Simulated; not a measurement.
**In₂₆GaP₂₇ (charge +1): single-point calculation (part 1 of 2)**

The run: single-point calculation of In₂₆GaP₂₇ (defect cell, 54 atoms in the cell, total charge +1). Method and program: DFT PBE, scalar-relativistic, plane waves, PAW, spin-polarised.

The structure derives from an entry of the Crystallography Open Database.

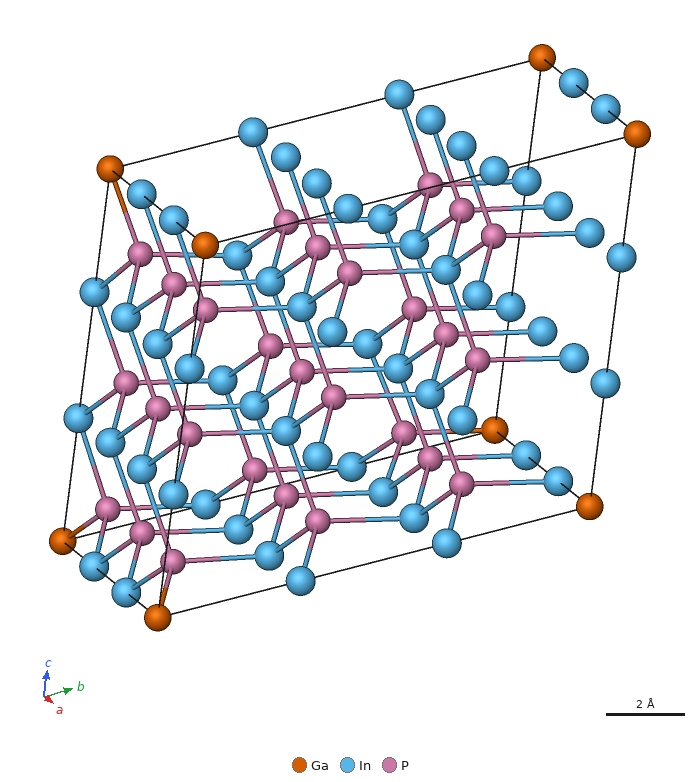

Figure 1. The structure as given in the input (ball-and-stick view of the cell of the calculation, seen slightly off an axis).

### Input
```yaml
crystal:
  lattice:
    - [0.0, 8.7915, 8.7915]
    - [8.7915, 0.0, 8.7915]
    - [8.7915, 8.7915, 0.0]
  atoms:
    - { symbol: Ga, position: [-0.0004298679, 2.29112e-05, -1.44586e-05], spin: 0.2 }
    - { symbol: In, position: [0.00020582, -0.0001782886, 0.3307676468] }
    - { symbol: In, position: [1.34065e-05, 3.466e-05, 0.6690045933] }
    - { symbol: In, position: [0.0001605361, 0.3307336472, -8.1155e-05] }
    - { symbol: In, position: [0.0005228352, 0.3331920372, 0.3330113939] }
    - { symbol: In, position: [0.0002478623, 0.3305212309, 0.6688582455] }
    - { symbol: In, position: [1.3175e-05, 0.6691204224, 7.98254e-05] }
    - { symbol: In, position: [0.0003326277, 0.6687877441, 0.330498681] }
    - { symbol: In, position: [-0.0001261593, 0.6666787494, 0.6667596702] }
    - { symbol: In, position: [0.3306792, -8.7573e-06, 0.0001150857] }
    - { symbol: In, position: [0.3330650671, 0.0003690768, 0.3332818349] }
    - { symbol: In, position: [0.3308450094, -5.26989e-05, 0.6691813343] }
    - { symbol: In, position: [0.3329500881, 0.3333509039, 0.0004275238] }
    - { symbol: In, position: [0.3330848046, 0.333210544, 0.3331646021] }
    - { symbol: In, position: [0.3335401051, 0.3334068536, 0.6664358549] }
    - { symbol: In, position: [0.3307254738, 0.6689569666, 0.0001713342] }
    - { symbol: In, position: [0.3334906294, 0.6663617713, 0.3334374235] }
    - { symbol: In, position: [0.3334672004, 0.6664073146, 0.6665135234] }
    - { symbol: In, position: [0.669029886, -0.0001308958, -0.0001068039] }
    - { symbol: In, position: [0.6692535844, -0.0003280053, 0.331004013] }
    - { symbol: In, position: [0.6666715369, -0.0003013418, 0.6666360545] }
    - { symbol: In, position: [0.6691397303, 0.3308812382, -0.0002006186] }
    - { symbol: In, position: [0.6665639954, 0.3334172677, 0.3334859069] }
    - { symbol: In, position: [0.6665667179, 0.3334293661, 0.6663714552] }
    - { symbol: In, position: [0.6666818996, 0.6665861899, -0.0002202876] }
    - { symbol: In, position: [0.6665794064, 0.6662984693, 0.3334623994] }
    - { symbol: In, position: [0.6664696667, 0.6668100866, 0.6667331548] }
    - { symbol: P, position: [0.0783683142, 0.0786199322, 0.0785487629], spin: 0.2 }
    - { symbol: P, position: [0.0828393952, 0.0829269494, 0.4170258114] }
    - { symbol: P, position: [0.0787700036, 0.0783222489, 0.7640684931], spin: 0.2 }
    - { symbol: P, position: [0.0828005574, 0.4171157285, 0.0828436893] }
    - { symbol: P, position: [0.0829560117, 0.4169118397, 0.4170031465] }
    - { symbol: P, position: [0.0834832924, 0.4166514627, 0.7496961744] }
    - { symbol: P, position: [0.0786992536, 0.7640244915, 0.0783880396], spin: 0.2 }
    - { symbol: P, position: [0.0834338183, 0.7495854597, 0.4168454306] }
    - { symbol: P, position: [0.0835194781, 0.7499198625, 0.749918522] }
    - { symbol: P, position: [0.4170235079, 0.082971146, 0.0829207745] }
    - { symbol: P, position: [0.417152084, 0.0828909408, 0.4169740264] }
    - { symbol: P, position: [0.4167446419, 0.0834361522, 0.7499443366] }
    - { symbol: P, position: [0.4171725397, 0.4168764809, 0.0829192745] }
    - { symbol: P, position: [0.4166329104, 0.416499507, 0.4165460871] }
    - { symbol: P, position: [0.416653069, 0.4164808853, 0.750183895] }
    - { symbol: P, position: [0.4168425747, 0.7497619265, 0.0834396215] }
    - { symbol: P, position: [0.4166037451, 0.7500994297, 0.4165365983] }
    - { symbol: P, position: [0.4164440571, 0.749823157, 0.7500612296] }
    - { symbol: P, position: [0.7642403474, 0.0784651208, 0.0786372987], spin: 0.2 }
    - { symbol: P, position: [0.7500737021, 0.083444052, 0.4165072658] }
    - { symbol: P, position: [0.7497969918, 0.083417324, 0.7497202646] }
    - { symbol: P, position: [0.749991606, 0.4164332369, 0.0834897591] }
    - { symbol: P, position: [0.7503341718, 0.4164661141, 0.4165492941] }
    - { symbol: P, position: [0.750004006, 0.4168275257, 0.7496017905] }
    - { symbol: P, position: [0.7497999271, 0.7497414663, 0.0834754028] }
    - { symbol: P, position: [0.7501305096, 0.7495061414, 0.4167282292] }
    - { symbol: P, position: [0.7500374713, 0.7498500535, 0.7499407453] }
magnetization:
  spin_polarized: true
total_charge: 1
basis:
  ecutwfc: 420
  fft_grid_basis: typed
kpoints:
  mp_grid: { grid: [1, 1, 1] }
hamiltonian:
  xc: pbe
  pseudopotentials: { kind: paw }
scf:
  occupations: { method: gaussian, width: 0.05 }
output:
  forces: true
  stress: false
  eigenvalues: true
  bader: true
  write_density: true
  volumetric_format: npy
  populations: true
```

Hardware: 8 threads of Intel Xeon (Granite Rapids), 32 GiB of memory available, shared host.

Launch command:
```bash
dft run input.yaml --threads 8 --pin off --max-ram 16384MiB --backend cpu --events-out ev --progress --plain --runs-dir out
```

### What the program printed
```
Engine: dft, x86_64-unknown-linux-gnu
Pseudopotentials: kind: paw
Pseudopotential: Ga, paw, valence charge 13, recommended cutoff 420 eV (normal), Ga.paw
Pseudopotential: In, paw, valence charge 13, recommended cutoff 420 eV (normal), In.paw
Pseudopotential: P, paw, valence charge 5, recommended cutoff 420 eV (normal), P.paw
Functional definition: PBE
  parameter kappa = 0.804
  parameter beta = 0.06672455060314922
  exchange = pbe_x(kappa = kappa, mu = beta*pi^2/3)
  correlation = pbe_c(beta = beta)
Crystal: 54 atoms, lattice volume = 1358.998 Å³
Basis set: ecut = 420 eV, 26469 PW (Γ), exchange–correlation on 180×180×180 points (8 copies of the dense FFT grid, shifted against one another)
Bands: 297, of which v1, the nominal top of the filled ones, is band 243 counted from 1 (242 counted from 0)
Symmetry: 1 space group operations
Space group: P1 (ITA 1), of the structure as read, at distance tolerance 1.1e-4 Å
Magnetic group: BNS 1.1 (UNI 1), of the structure as read, at distance tolerance 1.1e-4 Å
k-points: 1
Non-local potential: Ga, projectors of the file, l = 0: 2, l = 1: 2, l = 2: 3, l = 3: 1
Non-local potential: In, projectors of the file, l = 0: 2, l = 1: 2, l = 2: 2, l = 3: 2
Non-local potential: P, projectors of the file, l = 0: 2, l = 1: 2, l = 2: 2
PAW form: soft (Blöchl's): semilocal exchange-correlation on the pseudo side does not see the compensation charge
PAW one-centre angular grid: Ga, 590 points (default); XC on 64 Gauss nodes
PAW one-centre angular grid: In, 590 points (default); XC on 64 Gauss nodes
PAW one-centre angular grid: P, 110 points (default); XC on 64 Gauss nodes
Initial density: superposition of atomic densities (chi_scale 0.1, normalization cell)
Starting moments: Σ|m| = 1 μB on 5 of 54 sites
Initial wavefunctions: pseudopotential atomic-orbital guess
Functional: x = pbe(κ = 0.804, μ = 0.2195149727645171), c = pbe(β = 0.06672455060314922)
SCF iter   1: F=—  HF=-169751.484205 eV  |F-HF|=—  |Δ(HF+E_count)|=         —  Δρ=2.20e-2 (↑2.17e-2 ↓2.20e-2)  dr2=4.24e1  dr2_m=9.51e-2  M=0.437 μB ∫|m|=0.522 μB  β_m=0.30  ethr=3.10e-3  ⟨swp⟩=7.0  Hψ=2722  notcnv=0
preconditioner: auto → Resta (q_TF=auto, 2.298 Å⁻¹)  ε∞=4.0  [insulator: Δε(μ)=1.056 eV  Ē_g=12.811 eV  σ=0.050 eV  W_gap=0.76  n_scr=282 (ndim 8)  ℏωp=22.2 eV  f_vac=0.000  D(μ)=40.56/eV (n_scr^D=282)  ε∞_Penn≈4.0]
spin=Collinear: Resta preconditioning applied to the charge; magnetization (m = ρ↑ − ρ↓) channel mixes plain (no charge-response kernel on spin).
SCF iter   2: F=—  HF=-169743.598583 eV  |F-HF|=—  |Δ(HF+E_count)|=    7.89e0  Δρ=1.53e-2 (↑1.50e-2 ↓1.53e-2)  dr2=1.77e1  dr2_m=4.82e-2  M=0.383 μB ∫|m|=0.456 μB  β_m=0.30  ethr=3.10e-3  ⟨swp⟩=2.0  Hψ=788  notcnv=0  defer=90
SCF iter   3: F=—  HF=-169739.296381 eV  |F-HF|=—  |Δ(HF+E_count)|=    4.30e0  Δρ=5.64e-3 (↑5.55e-3 ↓5.64e-3)  dr2=1.33e0  dr2_m=2.46e-2  M=0.332 μB ∫|m|=0.396 μB  β_m=0.30  ethr=3.10e-3  ⟨swp⟩=3.0  Hψ=754  notcnv=0  defer=90
SCF iter   4: F=—  HF=-169739.318286 eV  |F-HF|=—  |Δ(HF+E_count)|=   2.19e-2  Δρ=1.88e-3 (↑1.88e-3 ↓1.73e-3)  dr2=1.19e-1  dr2_m=1.25e-2  M=0.293 μB ∫|m|=0.350 μB  β_m=0.30  ethr=2.75e-4  ⟨swp⟩=3.0  Hψ=1188  notcnv=0  defer=90
SCF iter   5: F=—  HF=-169739.367360 eV  |F-HF|=—  |Δ(HF+E_count)|=   4.91e-2  Δρ=1.33e-3 (↑1.33e-3 ↓1.28e-3)  dr2=4.94e-2  dr2_m=6.45e-3  M=0.265 μB ∫|m|=0.316 μB  β_m=0.30  ethr=2.45e-5  ⟨swp⟩=2.5  Hψ=771  notcnv=0  defer=90
SCF iter   6: F=—  HF=-169739.420785 eV  |F-HF|=—  |Δ(HF+E_count)|=   5.34e-2  Δρ=6.56e-4 (↑5.81e-4 ↓6.56e-4)  dr2=5.88e-3  dr2_m=3.36e-3  M=0.239 μB ∫|m|=0.285 μB  β_m=0.30  ethr=1.02e-5  ⟨swp⟩=2.0  Hψ=1008  notcnv=0  defer=90
SCF iter   7: F=—  HF=-169739.427137 eV  |F-HF|=—  |Δ(HF+E_count)|=   6.35e-3  Δρ=4.33e-4 (↑4.33e-4 ↓3.77e-4)  dr2=1.33e-3  dr2_m=1.77e-3  M=0.216 μB ∫|m|=0.258 μB  β_m=0.30  ethr=1.21e-6  ⟨swp⟩=2.0  Hψ=990  notcnv=0  defer=90
Mixer restart at iter 7: flushing history
spin-set hold released at iteration 7 (site moments contracting): the magnetisation degrees of freedom join the quasi-Newton model from the next iteration; the mixer history was flushed
SCF iter   8: F=—  HF=-169739.427894 eV  |F-HF|=—  |Δ(HF+E_count)|=   7.57e-4  Δρ=3.06e-4 (↑3.06e-4 ↓2.84e-4)  dr2=6.06e-4  dr2_m=9.47e-4  M=0.196 μB ∫|m|=0.233 μB  β_m=0.64  ethr=2.73e-7  ⟨swp⟩=2.0  Hψ=990  notcnv=0  defer=90
SCF iter   9: F=—  HF=-169739.429496 eV  |F-HF|=—  |Δ(HF+E_count)|=   1.60e-3  Δρ=6.72e-5 (↑6.72e-5 ↓5.69e-5)  dr2=5.91e-5  dr2_m=3.56e-5  M=0.124 μB ∫|m|=0.147 μB  β_m=0.66  ethr=1.25e-7  ⟨swp⟩=2.0  Hψ=990  notcnv=0  defer=90
SCF iter  10: F=—  HF=-169739.430421 eV  |F-HF|=—  |Δ(HF+E_count)|=   9.26e-4  Δρ=3.82e-5 (↑3.82e-5 ↓3.67e-5)  dr2=1.46e-5  dr2_m=1.50e-5  M=0.095 μB ∫|m|=0.112 μB  β_m=0.75  ethr=1.22e-8  ⟨swp⟩=2.5  Hψ=1045  notcnv=0  defer=90
SCF iter  11: F=—  HF=-169739.430488 eV  |F-HF|=—  |Δ(HF+E_count)|=   6.63e-5  Δρ=2.57e-5 (↑2.23e-5 ↓2.57e-5)  dr2=2.95e-6  dr2_m=6.74e-6  M=0.066 μB ∫|m|=0.078 μB  β_m=0.87  ethr=3.02e-9  ⟨swp⟩=2.5  Hψ=1027  notcnv=0  defer=90
SCF iter  12: F=—  HF=-169739.430516 eV  |F-HF|=—  |Δ(HF+E_count)|=   2.85e-5  Δρ=9.88e-6 (↑9.88e-6 ↓9.42e-6)  dr2=2.38e-7  dr2_m=1.12e-6  M=0.026 μB ∫|m|=0.030 μB  β_m=0.94  ethr=6.08e-10  ⟨swp⟩=3.0  Hψ=1182  notcnv=0  defer=90
SCF iter  13: F=—  HF=-169739.430521 eV  |F-HF|=—  |Δ(HF+E_count)|=   5.01e-6  Δρ=2.90e-6 (↑2.74e-6 ↓2.90e-6)  dr2=1.35e-7  dr2_m=7.84e-8  M=0.007 μB ∫|m|=0.008 μB  β_m=0.97  ethr=2.06e-11  ⟨swp⟩=15.5  Hψ=3267  notcnv=0
SCF iter  14: F=-169739.430522 eV  HF=-169739.430522 eV  |F-HF|=1.00e-8  |Δ(HF+E_count)|=   5.51e-7  Δρ=8.13e-7 (↑8.13e-7 ↓5.79e-7)  dr2=3.62e-8  dr2_m=3.27e-9  M=0.001 μB ∫|m|=0.001 μB  ethr=2.06e-11  ⟨swp⟩=4.5  Hψ=1751  notcnv=0
SCF 1 converged in 14 iterations: F = -169739.430522 eV  dr2 = 3.62e-8
  greatest PAW one-centre occupation: 0.994 electrons in one spin orbital (limit 2), on the Ga atom at site 0 (counted from 0), in its partial waves of l = 2
```

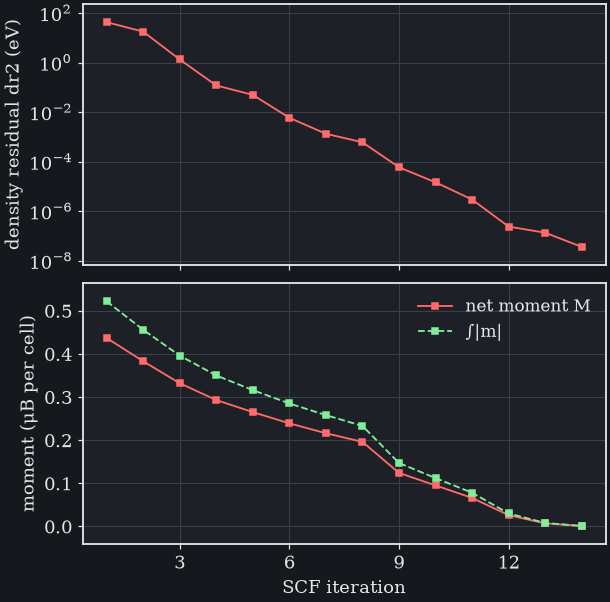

Figure 2. Convergence of the self-consistent field: density residual dr2 and magnetic moment against the SCF iteration. The residual falls at every step. The net moment goes from 0.4 to 0.0 μB per cell, and ∫|m| falls to zero.

```
WARN: the starting moments were not kept: the SCF closed with an absolute magnetisation of 1.4e-3 μB, where they sum to 1 μB in size (5 sites). That is at most 0.1 of that sum. Measured as dr2_m measures the in/out step, that magnetisation stands 1.2e-8 eV from none, at or under the dr2_threshold of 1.0e-7 eV: it is no larger than a step whose dr2_m would equal this threshold. The system may hold no moment; this SCF shows only that its start led to no more than that. To try another start: raise the starting moments (crystal.atoms[].spin, magnetization.per_species, magnetization.initial_magnetization, or on a non-collinear deck that types none of these the spinor_matrix: blocks that start its atoms; where the total moment is fixed, keep their sum and leave initial_magnetization as it is; typed ones take the place of any that the run laid by itself, positive ones on a crystal's lanthanoids without a Hubbard term where scf.initial_density.shell_occupations: [] is typed) or, if the notice of its spin-set hold's release reads "site moments contracting" or "site moments show no strong build", lengthen the hold (scf.mixing.spin_hold: { on: { confirm: 4 } }). Each may lead to a state that holds a moment. A second SCF, from the converged charge density, with the starting moments and any scf.initial_density.shell_occupations laid on it anew, would have followed, and was not run: the deck does not ask for one (magnetization.retry_lost_moments is false, the default). To let it run, set magnetization.retry_lost_moments: true and run the deck again, where that key's refused combinations let it; where memory then withholds it, that run's warning says so.
SCF converged after 14 iterations
Magnetization: 0.0012 μB (242.5006 up, 242.4994 down)
Absolute magnetization: 0.0014 μB (∫|ρ↑−ρ↓|, with the PAW one-centre terms)
Spin contamination: 0.0000 ħ² per cell (⟨S²⟩ above its minimum at these occupations)
Per-site moments (μB) at R_I (Å): [(-2.1136771989075567e-6, 0.9854474124780187), (4.2256140864992316e-7, 1.0475098979026607), (4.263171292548681e-7, 1.0474312070190763), (4.097460955827298e-7, 1.0476586219040405), (1.4335370526676842e-6, 1.0474933388939391), (4.1049285212079483e-7, 1.047819258578884), (4.183399227005916e-7, 1.0476343989304147), (4.130376191736914e-7, 1.0478204544036183), (1.1894668352275686e-6, 1.046193763203415), (4.34280322662499e-7, 1.0476852992872185), (1.440900272139756e-6, 1.0478304893121562), (4.322328776127588e-7, 1.047469021690222), (1.438177533486312e-6, 1.047513668814723), (1.4398410192648356e-6, 1.0474237898613719), (1.3693912234279151e-6, 1.0464185394211722), (4.3511078504372376e-7, 1.0474137764418137), (1.3637698060343401e-6, 1.0463027937259086), (1.3745433957593916e-6, 1.0465717671298833), (4.2795314048197543e-7, 1.0474920986546126), (4.2399262607356685e-7, 1.0473485871463437), (1.1928291713471898e-6, 1.0462447169132434), (4.133037226513384e-7, 1.0473436038239328), (1.3594212087167001e-6, 1.0463882983850266), (1.3442007173275948e-6, 1.0461361648984704), (1.1931709242163886e-6, 1.0462043043313005), (1.3641062277599715e-6, 1.0461787334932657), (1.1866683762814977e-6, 1.046106311651545), (3.306976397982219e-5, 0.9880794885785068), (2.8978741590698338e-5, 1.0478304893121562), (3.289146338606149e-5, 0.987909197354982), (2.8733323077762295e-5, 1.047513668814723), (2.8624145574902534e-5, 1.0474237898613719), (3.0435985221573462e-5, 1.046994438705143), (3.26866289336853e-5, 0.9882489070412936), (3.03596822741809e-5, 1.046520981448971), (3.0305429606718772e-5, 1.0466604634970538), (2.9454979280433443e-5, 1.0483974185373186), (2.9362063754047744e-5, 1.048147629543063), (3.0546450356513673e-5, 1.046574747106351), (2.9082590656062116e-5, 1.0478921675469801), (3.223342715131719e-5, 1.0463027937259086), (3.2274455107529885e-5, 1.046519406174887), (3.0406374503427025e-5, 1.046207197504919), (3.2369888181913536e-5, 1.0466706526536116), (3.0410936507430865e-5, 1.046630140179796), (3.316229717158451e-5, 0.9854474124780187), (3.067208159481059e-5, 1.0467672914574693), (3.0573221102512e-5, 1.0465800392041276), (3.061148249036426e-5, 1.0468634306105387), (3.211325732537639e-5, 1.0461361648984704), (3.0536551915239565e-5, 1.0468075354935789), (3.04623057570399e-5, 1.0467500477950975), (3.0490500386826973e-5, 1.046903044045903), (3.179359511220432e-5, 1.046106311651545)]
Free energy (F): -169739.430522 eV
Harris-Foulkes:  -169739.430522 eV  (|F-HF|=1.00e-8)
Internal energy: -169739.377524 eV  (E = F + TS)
E sigma→0 (E₀):  -169739.404023 eV
Entropy (-TS):   -0.052998 eV (-0.981 meV/atom)
```

Cost: the run behind this (54 atoms in its input) took 77 s (wall time) on 8 threads of Intel Xeon 6975P-C (Granite Rapids). The machine was shared with other jobs. The program was a development build.
